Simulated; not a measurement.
**Cd4Te3Se: the cell at several levels of theory**

How does the equilibrium cell of Cd4Te3Se in the database structure depend on the functional? It is relaxed with PBE and r2SCAN.

Code: an electronic-structure code. PAW datasets, plane waves, zero pressure. Spin-unpolarised throughout; all numbers are computed.

**1. Starting point**

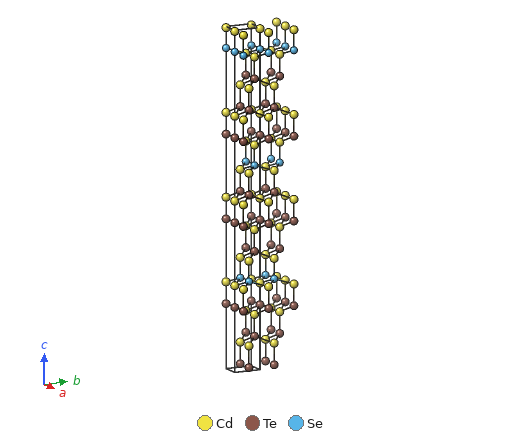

View slightly off an axis; cadmium yellow, tellurium brown, selenium blue. 2×2×1 conventional cells are drawn.

The structure in full:

```cif
data_structure
_symmetry_space_group_name_H-M 'P 1'
_symmetry_Int_Tables_number 1
_cell_length_a 15.2767
_cell_length_b 15.2767
_cell_length_c 15.2767
_cell_angle_alpha 17.405
_cell_angle_beta 17.405
_cell_angle_gamma 17.405
_cell_volume 278.37
loop_
_atom_site_label
_atom_site_type_symbol
_atom_site_fract_x
_atom_site_fract_y
_atom_site_fract_z
_atom_site_occupancy
Cd1 Cd 0.99662 0.99662 0.99662 1
Cd2 Cd 0.25353 0.25353 0.25353 1
Cd3 Cd 0.50100 0.50100 0.50100 1
Cd4 Cd 0.74892 0.74892 0.74892 1
Te1 Te 0.18992 0.18992 0.18992 1
Te2 Te 0.43764 0.43764 0.43764 1
Te3 Te 0.68553 0.68553 0.68553 1
Se1 Se 0.93685 0.93685 0.93685 1
```

**2. Relaxing with PBE**

Input file input.yaml:

```yaml
crystal:
  lattice:
    - [2.3113620153, 1.3344654817, 15.0417649634]
    - [-2.3113620153, 1.3344654817, 15.0417649634]
    - [0.0, -2.6689309634, 15.0417649634]
  atoms:
    - { symbol: Cd, position: [0.996619, 0.996619, 0.996619] }
    - { symbol: Cd, position: [0.253525, 0.253525, 0.253525] }
    - { symbol: Cd, position: [0.501004, 0.501004, 0.501004] }
    - { symbol: Cd, position: [0.748916, 0.748916, 0.748916] }
    - { symbol: Te, position: [0.18992, 0.18992, 0.18992] }
    - { symbol: Te, position: [0.437637, 0.437637, 0.437637] }
    - { symbol: Te, position: [0.68553, 0.68553, 0.68553] }
    - { symbol: Se, position: [0.936849, 0.936849, 0.936849] }
kpoints:
  mp_grid: { grid: [6, 6, 6] }
hamiltonian:
  xc: pbe
scf:
  occupations: { method: fermi_dirac, width: 0.02 }
relax:
  f_tol: 0.005
  cell: {}
output:
  write_density: true
  write_potential: true
  elf: true
  volumetric_format: npy
```

Started as:

```bash
$ dft run input.yaml --threads 4 --pin off --max-ram 5529MiB --backend cpu --events-out ev --progress --plain --runs-dir out
```

What it wrote:

```text
Warning: RAYON_NUM_THREADS=4 ignored (pool sized by the plan → 4); use --threads N
basis.fft_grid_basis auto: the FFT boxes are laid along the combinations [[1, -1, 0], [0, 1, 0], [0, -1, 1]] of the cell's own vectors, 4.623, 15.277 and 4.623 Å long. The dense box has 32×108×32 points. Along the cell's own vectors, as sized, it would have 108×108×108, 11.39 times as many. Of the 6 symmetry operations that the crystal satisfies within crystal.symmetry.tolerance (time reversal apart; of a slab, those that keep its plane) the dense box along the cell's own vectors carries 6, and the one as laid loses 4 of those. basis.fft_grid_basis: typed keeps the cell's own vectors: state it where this run's energies or levels are differenced outside the engine with another run's, or held beside a run that keeps those vectors. Those combinations have planes normal to reciprocal vector 3, as the cell's own vectors have. Each planar average written beside output.write_density, output.write_potential has a row for each plane of the box: 32. The volumetric files lie along those combinations, not along the cell's own vectors: a cube or XSF file states them, and fields.json those of NumPy files.
Engine: dft, aarch64-unknown-linux-gnu
Pseudopotentials: kind: paw
Pseudopotential: Cd, paw, valence charge 20, recommended cutoff 420 eV (normal), Cd.paw
Pseudopotential: Te, paw, valence charge 16, recommended cutoff 420 eV (normal), Te.paw
Pseudopotential: Se, paw, valence charge 16, recommended cutoff 420 eV (normal), Se.paw
Functional definition: PBE
  parameter kappa = 0.804
  parameter beta = 0.06672455060314922
  exchange = pbe_x(kappa = kappa, mu = beta*pi^2/3)
  correlation = pbe_c(beta = beta)
Crystal: 8 atoms, lattice volume = 278.372 Å³
Basis set: ecut = 420 eV, 5493 PW (Γ), FFT grids on a1−a2, a2, −a2+a3, exchange–correlation on 64×216×64 points (8 copies of the dense FFT grid, shifted against one another)
Bands: 87, of which v1, the nominal top of the filled ones, is band 72 counted from 1 (71 counted from 0)
Symmetry: 6 space group operations
Space group: R3m (ITA 160), of the structure as read, at distance tolerance 6.5e-5 Å
k-points: 32 of 216 (time reversal used)
Non-local potential: Cd, projectors of the file, l = 0: 3, l = 1: 2, l = 2: 2, l = 3: 1
Non-local potential: Te, projectors of the file, l = 0: 2, l = 1: 2, l = 2: 2, l = 3: 2
Non-local potential: Se, projectors of the file, l = 0: 2, l = 1: 2, l = 2: 3, l = 3: 1
PAW form: soft (Blöchl's): semilocal exchange-correlation on the pseudo side does not see the compensation charge
PAW one-centre angular grid: Cd, 590 points (default); XC on 64 Gauss nodes
PAW one-centre angular grid: Te, 590 points (default); XC on 64 Gauss nodes
PAW one-centre angular grid: Se, 590 points (default); XC on 64 Gauss nodes
Initial density: superposition of atomic densities (neutral atoms: chi_scale 0, normalization atom), corrected by the library's trained network
Initial wavefunctions: pseudopotential atomic-orbital guess
Functional: x = pbe(κ = 0.804, μ = 0.2195149727645171), c = pbe(β = 0.06672455060314922)
SCF iter   1: F=—  HF=-59430.704729 eV  |F-HF|=—  |Δ(HF+E_count)|=         —  Δρ=1.35e-3  dr2=1.52e-2  ethr=1.77e-3  ⟨swp⟩=6.6  Hψ=10491  notcnv=0  defer=45
preconditioner: auto → Resta (q_TF=auto, 2.444 Å⁻¹)  ε∞=3.9  [insulator: Δε(μ)=0.297 eV  Ē_g=11.143 eV  σ=0.020 eV  W_gap=1.00  n_scr=64 (ndim 8)  ℏωp=18.9 eV  f_vac=0.212  D(μ)=0.00/eV (n_scr^D=0)  ε∞_Penn≈3.9]
SCF iter   2: F=—  HF=-59430.703518 eV  |F-HF|=—  |Δ(HF+E_count)|=   1.21e-3  Δρ=7.36e-4  dr2=3.51e-3  ethr=1.05e-5  ⟨swp⟩=2.0  Hψ=4561  notcnv=0  defer=304
SCF iter   3: F=—  HF=-59430.703295 eV  |F-HF|=—  |Δ(HF+E_count)|=   2.23e-4  Δρ=2.45e-4  dr2=2.54e-4  ethr=2.44e-6  ⟨swp⟩=2.0  Hψ=3775  notcnv=0  defer=304
SCF iter   4: F=—  HF=-59430.703409 eV  |F-HF|=—  |Δ(HF+E_count)|=   1.14e-4  Δρ=1.03e-4  dr2=5.50e-5  ethr=1.76e-7  ⟨swp⟩=2.0  Hψ=3633  notcnv=0  defer=304
SCF iter   5: F=—  HF=-59430.703658 eV  |F-HF|=—  |Δ(HF+E_count)|=   2.49e-4  Δρ=3.49e-5  dr2=8.67e-6  ethr=3.82e-8  ⟨swp⟩=2.0  Hψ=3621  notcnv=0  defer=304
SCF iter   6: F=—  HF=-59430.703669 eV  |F-HF|=—  |Δ(HF+E_count)|=   1.07e-5  Δρ=1.32e-5  dr2=1.04e-6  ethr=6.02e-9  ⟨swp⟩=2.0  Hψ=3633  notcnv=0  defer=304
SCF iter   7: F=—  HF=-59430.703670 eV  |F-HF|=—  |Δ(HF+E_count)|=   1.06e-6  Δρ=5.29e-6  dr2=1.16e-7  ethr=7.22e-10  ⟨swp⟩=2.0  Hψ=4273  notcnv=0  defer=304
SCF iter   8: F=-59430.703670 eV  HF=-59430.703670 eV  |F-HF|=4.42e-9  |Δ(HF+E_count)|=   2.14e-7  Δρ=2.17e-6  dr2=1.60e-8  ethr=6.94e-11  ⟨swp⟩=8.9  Hψ=16812  notcnv=0
SCF 1 converged in 8 iterations: F = -59430.703670 eV  dr2 = 1.60e-8
relax step   1: F+E_penalty+E_count = -59430.70367038 eV  Δ(F+E_penalty+E_count) = +0.000e0 eV  max|allowed force component| = 3.996e-2 eV/Å  Δτ_max = 0.0000 Å  P = -0.242 GPa  Ω = 278.372 Å³  (8 SCF iters, dr2 threshold 1.00e-7 eV, accepted)
[... 14 lines left out ...]
relax step   2: F+E_penalty+E_count = -59430.70543763 eV  Δ(F+E_penalty+E_count) = -1.767e-3 eV  max|allowed force component| = 3.435e-2 eV/Å  Δτ_max = 0.0129 Å  P = +0.126 GPa  Ω = 275.631 Å³  energy of the carried Pulay correction = +5.805e-4 eV  (6 SCF iters, dr2 threshold 1.75e-7 eV, accepted)
[... 10 lines left out ...]
relax step   3: F+E_penalty+E_count = -59430.70585233 eV  Δ(F+E_penalty+E_count) = -4.147e-4 eV  max|allowed force component| = 3.005e-3 eV/Å  Δτ_max = 0.0080 Å  P = +0.002 GPa  Ω = 276.528 Å³  energy of the carried Pulay correction = +3.894e-4 eV  (6 SCF iters, dr2 threshold 7.37e-8 eV, accepted)
[... 11 lines left out ...]
relax step   4: F+E_penalty+E_count = -59430.70545189 eV  Δ(F+E_penalty+E_count) = +4.004e-4 eV  max|allowed force component| = 3.010e-3 eV/Å  Δτ_max = 0.0000 Å  P = +0.002 GPa  Ω = 276.528 Å³  stress off target by 2.01e-3 GPa  SCF on the basis re-selected at this cell (its energy is not comparable with the rows above)  (6 SCF iters)
basis re-selected at this cell: Δ(F+E_penalty+E_count) = +4.004e-4 eV, ΔP = +0.000 GPa vs the last step (what re-selecting the basis moved, of the pressure what is left beyond the Pulay correction that the steps carried, after the strain that the cell walked since its last selection, with what the two solves' SCF thresholds leave and, on support functions, any second-order correction that the steps lacked; it is no measure of the basis error at this ecutwfc). This SCF's stress stands 2.01e-3 GPa from its target on what of the cell is left free (relax.cell.stress_tol is 5.00e-2 GPa) and its largest allowed force component is 3.01e-3 eV/Å (relax.f_tol is 5.00e-3 eV/Å): within both
SCF converged after 6 iterations
Free energy (F): -59430.705452 eV
Harris-Foulkes:  -59430.705452 eV  (|F-HF|=4.37e-11)
Internal energy: -59430.705448 eV  (E = F + TS)
E sigma→0 (E₀):  -59430.705450 eV
Entropy (-TS):   -0.000004 eV (-0.000 meV/atom)
Fermi energy:    6.913767 eV
--- Per-component energies (eV) ---
  E_band       = -3359.228993
  E_kinetic    = 2676.239912
  E_local      = -23310.654340  (includes V_loc(G=0)·N_el)
  E_nonlocal   = -1392.149997
  E_hartree    = 11523.049472
  E_xc         = -1181.786829
  E_vxc        = -1294.022504  (∫ρ·V_xc dr)
  E_paw        = -32233.223521  (= ΣΔE_a)
  E_vpaw       = -3084.739835  (= ΣTr[D̂ρ^β])
  E_aug_tail   = -0.001083  (compensation charges beyond the density's cutoff)
  E_ewald      = -15512.179061
  E_smearing   = -0.000004  (= −TS)
  E_closure    = -0.000000  (closes the sum)
  Σ components = -59430.705452   (vs F -59430.705452, Δ=0.00e0)
--- Forces (eV/Å), atoms counted from 1 ---
  atom   1  Cd     0.00000000     0.00000000    -0.00114174
  atom   2  Cd     0.00000000     0.00000000    -0.00029665
  atom   3  Cd     0.00000000     0.00000000    -0.00088474
  atom   4  Cd     0.00000000     0.00000000    -0.00063516
  atom   5  Te     0.00000000    -0.00000000    -0.00055066
  atom   6  Te     0.00000000    -0.00000000     0.00301035
  atom   7  Te     0.00000000    -0.00000000    -0.00215970
  atom   8  Se     0.00000000    -0.00000000     0.00265830
  max |Σ_I F_I| component: 4.46e-9 eV/Å
--- Stress (GPa, compression-positive) ---
        0.002013       0.000000       0.000000
        0.000000       0.002013      -0.000000
        0.000000      -0.000000       0.001809
  P = ⅓ Tr σ = 0.0019 GPa (0.019 kbar)
--- Band table (eV; the first three rows and the last of 32) ---
  k-point 0: bands = ["-95.3029", "-95.2579", "-95.2558", "-95.1891", "-56.3811", "-56.3629", "-56.3629", "-56.3208", "-56.3198", "-56.3198", "-56.3182", "-56.3181", "-56.3181", "-56.2583", "-56.2583", "-56.2421", "-40.2384", "-40.2384", "-40.2227", "-40.2227", "-40.2200", "-29.1724", "-29.1669", "-29.1669", "-29.1654", "-29.1602", "-29.1602", "-29.1578", "-29.1578", "-29.1513", "-29.1513", "-29.1459", "-29.1401", "-29.1401", "-29.1305", "-29.1305", "-5.6267", "-4.1125", "-3.9855", "-3.8667", "-1.3979", "-1.3979", "-1.3843", "-1.3584", "-1.3584", "-1.3347", "-1.3347", "-1.2899", "-1.2899", "-1.2245", "-1.1856", "-1.1856", "-1.1777", "-1.1479", "-1.1479", "-1.1433", "-1.1433", "-1.0832", "-1.0832", "-0.8568", "2.5595", "4.0288", "4.0955", "5.6694", "5.6694", "6.2628", "6.2628", "6.4486", "6.4486", "6.5836", "6.7448", "6.7448", "7.0489", "8.3777", "8.7468", "8.8154", "11.4938", "11.5569", "11.5569", "11.7818", "12.0257", "12.0257", "12.0763", "12.0763", "12.2111", "12.2111", "12.3702"]
[... 3 lines left out ...]
--- Relaxed structure (3 steps of the walk, 3 accepted, 1 SCFs on fresh bases) ---
  F+E_penalty+E_count = -59430.70545189 eV   max|allowed force component| = 3.010e-3 eV/Å   (the final SCF, on the basis selected at the relaxed cell)
  cell:  # Å, volume = 276.5278 Å³
    - [2.304620941824031, 1.3305735211421537, 15.029658547018245]
    - [-2.304620941824031, 1.3305735211421537, 15.029658547018245]
    - [-4.078781310090527e-34, -2.6611470422843073, 15.029658547018245]
  atoms:
    - { symbol: Cd, position: [0.9964829213034135, 0.9964829213034135, 0.9964829213034135] }
    - { symbol: Cd, position: [0.2535871520018451, 0.2535871520018451, 0.2535871520018451] }
    - { symbol: Cd, position: [0.5010919828341467, 0.5010919828341467, 0.5010919828341467] }
    - { symbol: Cd, position: [0.7487600261238364, 0.7487600261238364, 0.7487600261238364] }
    - { symbol: Te, position: [0.1899973395279694, 0.1899973395279694, 0.1899973395279694] }
    - { symbol: Te, position: [0.4377206489811815, 0.4377206489811815, 0.4377206489811815] }
    - { symbol: Te, position: [0.6854216114657242, 0.6854216114657242, 0.6854216114657242] }
    - { symbol: Se, position: [0.9369383177618831, 0.9369383177618831, 0.9369383177618831] }
```

It took 76 s on 4 threads of Arm Neoverse V2, shared host; peak memory 1.1 GiB.

Ionic steps:

```csv
step,energy change (meV/atom),largest force (eV/Å),pressure (GPa),volume (Å³/atom)
1,0.0,0.0400,-0.24,34.796
2,-0.2,0.0343,0.13,34.454
3,-0.3,0.0030,0.00,34.566
4,-0.2,0.0030,0.00,34.566
```

The table lists every geometry solved, with passes on a fresh basis, whose energies don't compare exactly with the rows above.

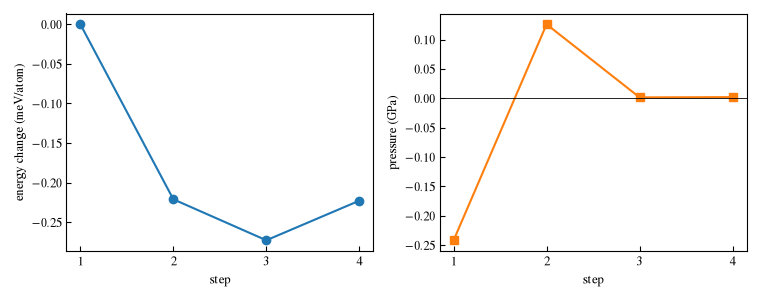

How energy and pressure fell into place.

|  | before | after | change |
| --- | --- | --- | --- |
| a (Å) | 4.623 | 4.609 | -0.29 % |
| c (Å) | 45.125 | 45.089 | -0.08 % |
| volume (Å³/atom) | 34.796 | 34.566 | -0.66 % |
| shortest distance (Å) | 2.697 | 2.685 | -0.46 % |
| space group | R3m | R3m | same |

The maps below are laid out on this run's own conventional cell (a, b, c = 4.609, 4.609, 45.089 Å).

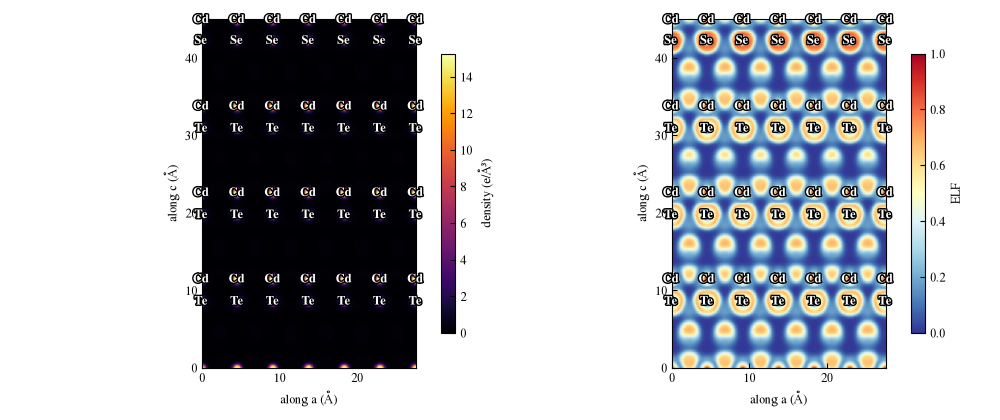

Density (left) and ELF (right) in a lattice plane of the grid's cell (edges 4.61 and 45.09 Å, at 0.000 of the third edge), which holds Cd and Te and Se. Only atoms in the plane are labelled; the density scale stops at 15.27 e/Å³. Both are smooth fields of the valence electrons: close to the nuclei they are not physical.

The highest ELF values outside the cores: 0.82 in the shell around Se, 0.9 Å from Se; 0.69 beside Te, off the lines to its neighbours, 1.3 Å from Te; 0.68 on the Te–Cd line, 1.3 Å from Te.

(Part 1 of 2 ends here.)
